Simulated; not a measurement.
# The vacancy V_Cd in CdS (F-43m) at charge 0, part 2 of 2

Aim: the structure, spin and electronic states of V_Cd in CdS (F-43m) with charge 0. The model is a cell of 54 host atoms with 1 Cd taken out.

Plane-wave PAW DFT, r2SCAN; relaxation and single points of a defect supercell.

So far: The structure; Relaxation, r2SCAN.

**2. Relaxation, r2SCAN (continued)**

Level of this step: plane-wave PAW DFT, r2SCAN; relaxation of all atoms of a defect supercell; PAW set soft_1.

Relaxation path:

```tsv
step	energy less that of the first step (eV)	largest force component (eV/Å)
1	0.0000	0.5893
2	-0.4644	0.1451
3	-0.5040	0.0723
4	-0.5118	0.0238
5	-0.5121	0.0238
6	-0.5124	0.0165
```

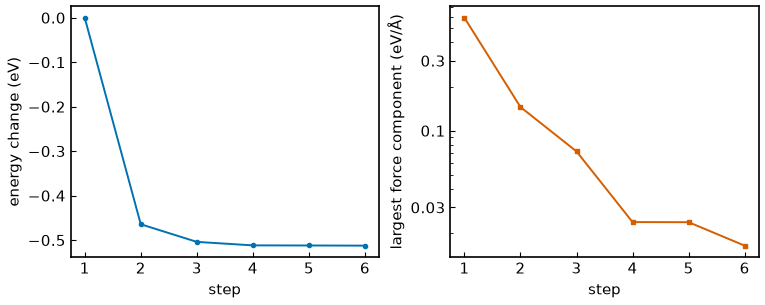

Energy and largest force along the relaxation.

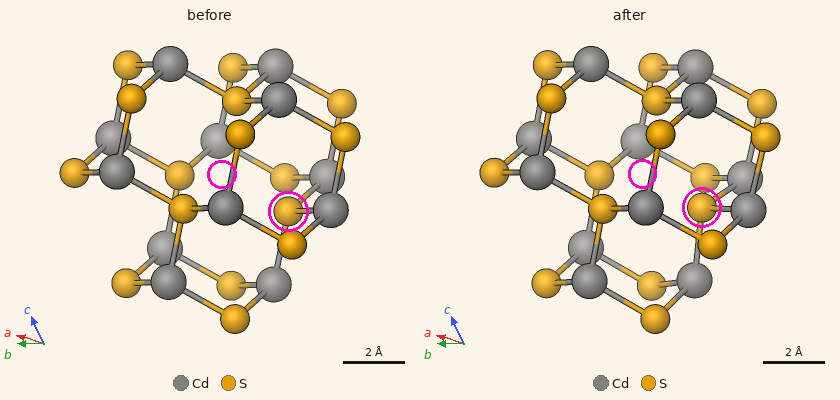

Before and after: the atoms that start within 5 Å of the centre. S22, which moves most, is ringed if it is among them. A ring with no atom in it marks the empty centre.

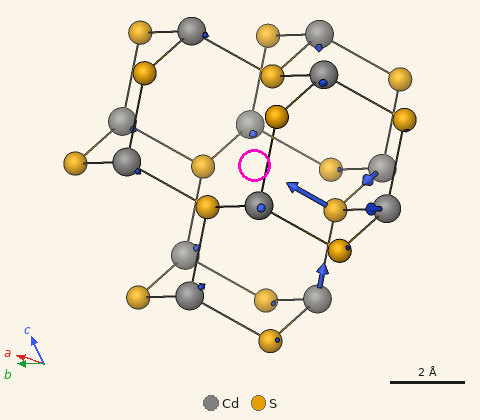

Displacements in the relaxation from the typed sites near the centre, exaggerated, the mean shift taken out; the longest in the cell stands for 0.25 Å. A ring marks the centre wherever it is empty.

The atoms that moved most (Å, from the sites as typed, ahead of the random displacement, the mean shift of all atoms taken out):

```tsv
atom	dx	dy	dz	length
S22	0.143	0.143	0.142	0.247
Cd29	-0.081	0.082	0.083	0.142
Cd45	0.082	0.083	-0.081	0.142
Cd41	0.084	-0.078	0.082	0.141
Cd25	-0.043	0.000	0.015	0.046
Cd5	0.015	-0.043	0.000	0.045
Cd9	0.015	-0.001	-0.042	0.045
Cd35	-0.042	0.014	0.001	0.045
```

The largest force component ends at 0.0165 eV/Å, within the tolerance of 0.02 eV/Å. The energy fell by 0.51 eV, counted from the randomly displaced start.

The atoms nearest to the centre after the run:

```tsv
atom	distance (Å)
S22	2.291
S24	2.557
S40	2.558
S28	2.565
Cd41	4.033
Cd29	4.035
Cd45	4.037
Cd37	4.113
Cd25	4.114
Cd5	4.114
Cd35	4.119
Cd9	4.119
Cd50	4.122
Cd43	4.137
Cd11	4.138
Cd52	4.142
```

**3. Single point on the relaxed structure**

Defect states can disperse in a cell of this size, so the energy is taken again at a 2×2×2 shifted mesh, on the relaxed structure. This run also reports how far each state near the gap is spread, and the spin density at the nuclei.

The sampling is now a 2×2×2 shifted mesh.

Contents of q0_M2.point/input.yaml:

```yaml
crystal:
  checkpoint: "../q0_M2.relax.run"
  host: checkpoint
basis:
  ecutwfc: 500
  xc_grid: 2
hamiltonian:
  xc: r2scan
  pseudopotentials: { kind: paw, paw: { folder: soft_1 } }
kpoints:
  mp_grid: { grid: [2, 2, 2], shift: [0.5, 0.5, 0.5] }
magnetization:
  spin_polarized: true
  initial_magnetization: 2
  spin_locking: { lock_magnetization: hard }
scf:
  occupations: { method: fermi_dirac, width: 0.01 }
  max_iter: 100
output:
  forces: true
  eigenvalues: true
  charged_corrections:
    epsilon: 6.49
    static_epsilon: 10.34
    defect_position: [0.666667, 0.333333, 0.666667]
  eigenstates: { localisation: true }
  populations: true
  efg: {}
  band_densities: [{ bands: [v1, v1] }, { bands: [c1, c1] }]
  write_density: true
  write_potential: true
  volumetric_format: npy
checkpoint:
  read: "../q0_M2.relax.run"
  write: "../q0_M2.point.run"
  compress: false
  write_wavefunctions: false
  write_every: 100000
```

Launch:

```sh
$ dft run input.yaml --threads 6 --pin off --max-ram 37683MiB --backend cuda --events-out ev --progress --plain --runs-dir out
```

Numbers of over 12 decimals in the logs are rounded to 6 here.

Output:

```text
[...]
crystal.checkpoint: the structure is that of <dir>, a `relax` run, at its step 6: its result, under r2scan at a charge of 0 e; 53 atoms read, 0 with a starting moment; crystal.structure_sha256 for this input is
Cd: output.efg is read without spin–orbit coupling, which moves field gradients at and beside such atoms by some per cent and up to a factor of two; PAW files take it under magnetization.noncollinear and magnetization.spin_orbit
[...]
concurrent solve slots: 4 of 6 are kept, ahead of what memory takes: no pass of the eigensolver takes more rounds on 4
[...]
GPU FFT provider: cuFFT
GPU libraries: cuBLAS 13.8.2, cuFFT 12.4.0, cuSOLVER 12.3.4
Crystal: 53 atoms, lattice volume = 1371.338 Å³
Basis set: ecut = 500 eV, 34717 PW (Γ), exchange–correlation on 192×192×192 points (8 copies of the dense FFT grid, shifted against one another)
Bands: 411, of which v1, the nominal top of the filled ones, is band 341 counted from 1 (340 counted from 0)
Symmetry: 1 space group operations
[...]
k-points: 4 of 8 (time reversal used)
[...]
Stability of the state it starts from, as read at its close in the collinear treatment: not read, because the mixer in use, unlike msr1, does not test its closes by its own steps (another_mixer); its run was given moments
Starting moments: Σ|m| = 2 μB on 53 of 53 sites; this step starts from the density that it was given
[...]
GPU buffer pool allocated for 884736 grid points (all kernels)
[...]
SCF iter  18: F=-239470.203476 eV  HF=-239470.203476 eV  |F-HF|=2.47e-9  |Δ(HF+E_count)|=   1.54e-8  Δρ=3.24e-7 (↑2.40e-7 ↓3.24e-7)  dr2=5.60e-9  dr2_τ=4.69e-11  dr2_m=2.17e-10  M=2.000 μB ∫|m|=2.262 μB  ethr=4.08e-12  ⟨swp⟩=8.0  Hψ=18121  notcnv=0
SCF 1 converged in 18 iterations: F = -239470.203476 eV  dr2 = 5.60e-9
[...]
this state was not tested for a lower state beside it, because the mixer in use, unlike msr1, does not test its closes by its own steps (another_mixer; see scf.mixing.algorithm and scf.lower_state_search)
SCF converged after 18 iterations
Magnetization: 2.0000 μB (342.0000 up, 340.0000 down)
Absolute magnetization: 2.2648 μB (∫|ρ↑−ρ↓|, with the PAW one-centre terms)
[...]
Per-site moments (μB) at R_I (Å): [(0.000848799, 1.048714), (0.072206, 1.052064), (0.00092302, 1.050462), [... 50 left out ...]
Free energy (F): -239470.203476 eV
[...]
Internal energy: -239470.203209 eV  (E = F + TS)
E sigma→0 (E₀):  -239470.203343 eV
Entropy (-TS):   -0.000268 eV (-0.005 meV/atom)
Fermi energy:    5.913756 (↑ 6.979332, ↓ 5.864717) eV
[...]
--- Forces (eV/Å), atoms counted from 1 ---
  atom   1  Cd     0.01009093     0.01100370     0.00067617
  atom   2  S     -0.00417458     0.01144003     0.00172086
  [... 2 atoms left out ...]
  atom   5  Cd     0.02779819     0.03318258    -0.00624515
  [... 16 atoms left out ...]
  atom  22  S     -0.05766810    -0.05210275    -0.05220137
  [... 1 atom left out ...]
  atom  24  S     -0.02685502    -0.02200221    -0.01144948
  atom  25  Cd     0.03743918    -0.00128734     0.01910268
  [... 2 atoms left out ...]
  atom  28  S     -0.02887212    -0.01390941    -0.02354017
  atom  29  Cd     0.20342045    -0.04705442    -0.04976948
  [... 7 atoms left out ...]
  atom  37  Cd     0.00517768     0.03394385     0.01950911
  [... 2 atoms left out ...]
  atom  40  S     -0.01738886    -0.02631943    -0.02497209
  atom  41  Cd    -0.04380439     0.19750096    -0.04841309
  [... 3 atoms left out ...]
  atom  45  Cd    -0.04513227    -0.04805343     0.19718465
  [... 8 atoms left out ...]
  max |Σ_I F_I| component: 1.61e-3 eV/Å
--- PAW observables at the nuclei: V_zz in 10²¹ V/m², potentials from the cell's mean, atoms counted from 1 ---
  [... 8 lines on atoms farther from the defect left out ...]
  atom   5  Cd V_zz =    -2.720418   η = 0.9686   by run symmetry: allowed
            electrostatic potential = -7703.746695 V   contact ρ = 1092709.232645 e/Å³   contact ρ_s (e/Å³): all electrons -0.840090, valence -0.793574
  [... 32 lines on atoms farther from the defect left out ...]
  atom  22  S  V_zz =    +1.209187   η = 0.0028   by run symmetry: allowed
[...]
atom  24  S  V_zz =    +2.593843   η = 0.1039   by run symmetry: allowed
[...]
atom  25  Cd V_zz =    +2.764074   η = 0.9952   by run symmetry: allowed
[...]
atom  28  S  V_zz =    +2.602101   η = 0.1116   by run symmetry: allowed
[...]
atom  29  Cd V_zz =    -4.862741   η = 0.0914   by run symmetry: allowed
[...]
atom  37  Cd V_zz =    +2.769570   η = 0.9541   by run symmetry: allowed
[...]
atom  40  S  V_zz =    +2.581724   η = 0.1126   by run symmetry: allowed
[...]
atom  41  Cd V_zz =    -4.802219   η = 0.1055   by run symmetry: allowed
[...]
atom  45  Cd V_zz =    -4.804798   η = 0.1006   by run symmetry: allowed
[...]
--- Band table (eV; the first three rows and the last of 8) ---
[...]
[... further k-points left out ...]
--- Löwdin populations: 53 sites ---
  site symbol       q [e]    m [muB]
     0     Cd     18.7053     0.0002
     1      S      7.0671     0.0975
  [... 2 atoms left out ...]
     4     Cd     18.7009    -0.0005
  [... 16 atoms left out ...]
    21      S      6.9238     0.2353
  [... 1 atom left out ...]
    23      S      6.9092     0.3536
    24     Cd     18.7008    -0.0005
  [... 2 atoms left out ...]
    27      S      6.9091     0.3541
    28     Cd     18.7097    -0.0002
  [... 7 atoms left out ...]
    36     Cd     18.7008    -0.0005
  [... 2 atoms left out ...]
    39      S      6.9094     0.3528
    40     Cd     18.7097    -0.0002
  [... 3 atoms left out ...]
    44     Cd     18.7097    -0.0002
  [... 8 atoms left out ...]
  spilling = 0.007092 (of n_electrons = 682.000000)
--- Band densities, each state counted as filled ---
  window                                       electrons  max residual (eV)  cut levels
  bands: [v1, v1]                    1.000000 + 1.000000             1.5e-4           2
  bands: [c1, c1]                    1.000000 + 1.000000             1.6e-4           2
```

Wall time 30 s (1 × NVIDIA H100 80GB HBM3 with 6 threads of AMD EPYC 7R13 (Zen 3), shared host); peak memory 3.8 GiB.

Reading the cycles: dr2 is the Hartree energy of the density residual (eV), the measure of convergence; HF is the Harris–Foulkes estimate of the energy, which meets the free energy F at convergence.

Under r2SCAN at a 2×2×2 shifted mesh the largest force component on this structure is 0.20 eV/Å, so it isn't at rest in these settings.

From eigenstates.tsv, first k-point; energies on the run's zero. The participation number counts the atoms that a state is spread over, of 53; bands count from 0.

```tsv
spin	band	energy (eV)	occupation	participation	largest share on	share
down	334	5.479	1.00	33.0	S47	0.07
down	335	5.586	1.00	29.3	S12	0.07
down	336	5.587	1.00	29.3	S44	0.07
down	337	5.742	1.00	6.9	S22	0.34
down	338	5.809	1.00	23.2	S40	0.13
down	339	5.809	1.00	23.1	S24	0.12
down	340	6.105	0.00	9.5	S40	0.26
down	341	6.106	0.00	9.5	S24	0.25
down	342	8.075	0.00	51.8	Cd1	0.02
down	343	9.242	0.00	50.4	Cd23	0.03
down	344	9.520	0.00	46.3	Cd21	0.05
up	336	5.443	1.00	25.4	S40	0.11
up	337	5.488	1.00	38.5	S22	0.07
up	338	5.592	1.00	37.4	S40	0.05
up	339	5.593	1.00	37.4	S24	0.05
up	340	5.909	1.00	36.8	S47	0.04
up	341	5.910	1.00	36.7	S47	0.04
up	342	8.042	0.00	51.8	Cd23	0.02
up	343	9.217	0.00	50.7	Cd23	0.03
up	344	9.502	0.00	47.0	Cd21	0.05
up	345	9.617	0.00	45.4	Cd15	0.04
up	346	9.618	0.00	45.1	Cd31	0.04
```

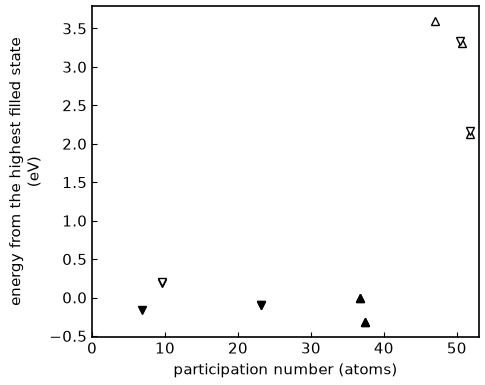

States next to the filling edge at the first k-point: energy against spread. Filled marks are occupied, open marks empty; triangles up and down are the spins.

Under r2SCAN at the first k-point of a 2×2×2 shifted mesh, the highest filled state is spin up, spread over 37 of 53 atoms, and the lowest empty one, 0.20 eV above it, is spin down, spread over 10 of 53 atoms.

Löwdin populations of the atoms near the centre, and their excess over far atoms of the same element, which can also hold differences between inequivalent host sites (the log counts sites from 0):

```tsv
atom	distance from the centre (Å)	electrons	excess
S22	2.29	6.924	-0.164
S24	2.56	6.909	-0.179
S40	2.56	6.909	-0.179
S28	2.56	6.909	-0.179
Cd41	4.03	18.710	0.005
Cd29	4.04	18.710	0.005
Cd45	4.04	18.710	0.005
Cd37	4.11	18.701	-0.004
```

The largest moments in the atoms' spheres: S28 0.24, S24 0.24, S40 0.24, S22 0.16, S32 0.07, S2 0.07 μB.

Isotropic hyperfine couplings from the contact spin densities (Fermi contact term with core polarisation, no dipolar part), the largest:

```tsv
atom	isotope	distance from the centre (Å)	contact spin density (e/Å³)	A (MHz)
Cd35	111Cd	4.12	-0.841	59.3
Cd50	111Cd	4.12	-0.841	59.3
Cd25	111Cd	4.11	-0.841	59.3
Cd37	111Cd	4.11	-0.840	59.3
Cd5	111Cd	4.11	-0.840	59.3
Cd9	111Cd	4.12	-0.840	59.2
Cd52	111Cd	4.14	-0.760	53.6
Cd11	111Cd	4.14	-0.759	53.5
Cd43	111Cd	4.14	-0.758	53.5
Cd45	111Cd	4.04	-0.677	47.8
```

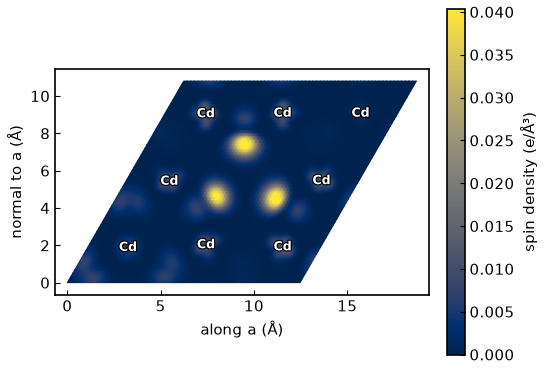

Spin density in the ac plane at fractional y = 0.333, through the centre, with atoms of Cd within 0.45 Å of it.

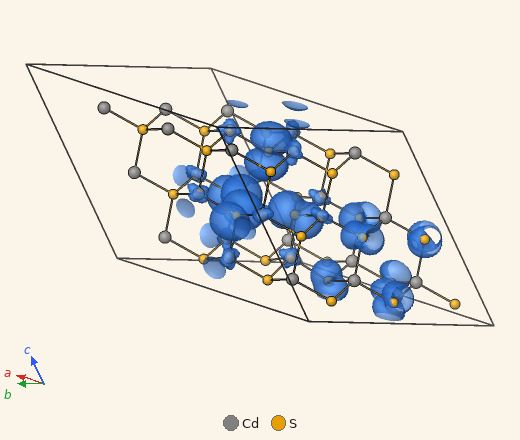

Surface of spin density = 0.0057 e/Å³, which holds about 70 % of the integral of its size.

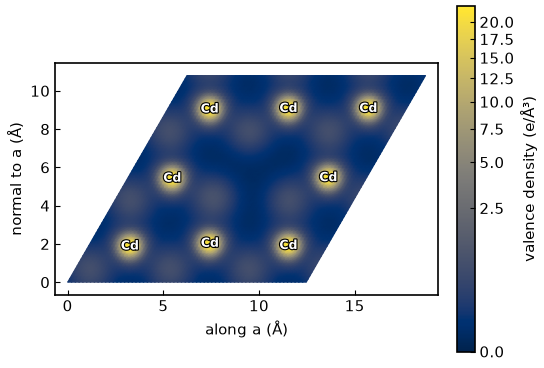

Valence density in the ac plane at fractional y = 0.333, through the centre, with atoms of Cd within 0.45 Å of it. It is the smooth field of the valence electrons, not physical close to the nuclei. The colour scale is stretched toward low values.

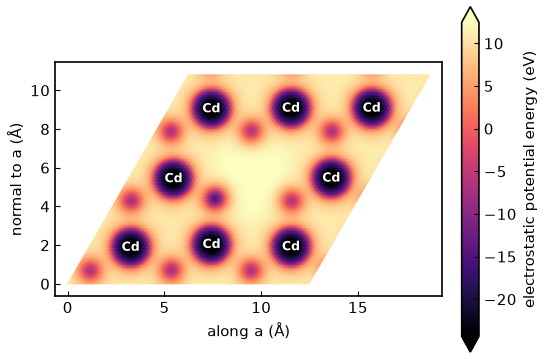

Electrostatic potential energy in the ac plane at fractional y = 0.333, through the centre, with atoms of Cd within 0.45 Å of it. With pseudopotentials it is smooth inside the atoms' cores, unlike the true potential.

From the caveats of place-levels on the r2SCAN run of this state at a 2×2×2 shifted mesh, each cut to its opening words:

- charge 0 (2 μB): its alignment with the host at atomic sites is doubtful: the mean over the far sites moves by -0.1624 eV from their farther parts to their nearer, more than [...]
- charge 0 (2 μB): flagged: stability check not made

**4. Summary of results**

| Property | Result |
| --- | --- |
| charge | 0 |
| total moment | 2.00 μB, locked in the input |
| energy gained in the first finished relaxation of this state as set up | 0.51 eV, from the randomly displaced start |
| largest displacement from the ideal sites | 0.25 Å |
| atoms nearest to the centre | S 2.29, S 2.56, S 2.56, S 2.56, Cd 4.03, Cd 4.04, Cd 4.04 Å |
| highest filled state at the first k-point | spin up, spread over 37 of 53 atoms |
| lowest empty state at the first k-point | 0.20 eV above it, spin down, spread over 10 of 53 atoms |
| largest moment in an atom's sphere | 0.24 μB on S28; 2 others come within a tenth of that |

At charge 0 the cell relaxes by 0.51 eV from its start (a figure that depends in part on that start) in its first finished relaxation; after the last one (r2SCAN) atoms stand up to 0.25 Å from the ideal sites; at the first k-point the highest filled state is spread over 37 of 53 atoms and the lowest empty one lies 0.20 eV above it. place-levels (r2SCAN) holds charge 0 at 2 μB (lowest) and 0 μB (0.06 eV over the lowest), and puts (+1/0) at 0.00 eV (with band filling) and (0/−1) at 0.19 eV above the valence top, with a gap of 1.54 eV. The energy fell by 0.512 eV from the randomly displaced start; against the sites as typed, S22 ends farthest off, by 0.25 Å, once the mean shift is taken out. Under r2SCAN the spin or a carrier reads as spread out; as far as it is, those hyperfine couplings shrink as the cell grows and aren't those of a centre alone. Limits: r2SCAN makes the gap too small and tends to spread out bound carriers; spin–orbit coupling, which can matter with heavy atoms, is left out; force components of up to 0.20 eV/Å remain in a run at the final settings.

[Logs are printed without paths, hosts, clocks, repeated set-up lines and the standing remarks that a program may print on its own settings, such as how far it seeks lower states.]

[Hosts, paths, dates, database ids (printed as entryN), source tags and the programs' standing remarks are cut or masked in the printed files.]

[A defect's name tells the site on which it was built; relaxed atoms can leave that site.]

[For some hosts the program warned that the k-mesh of the response run may be too coarse for force constants and the static dielectric constant; such warnings are not shown here.]
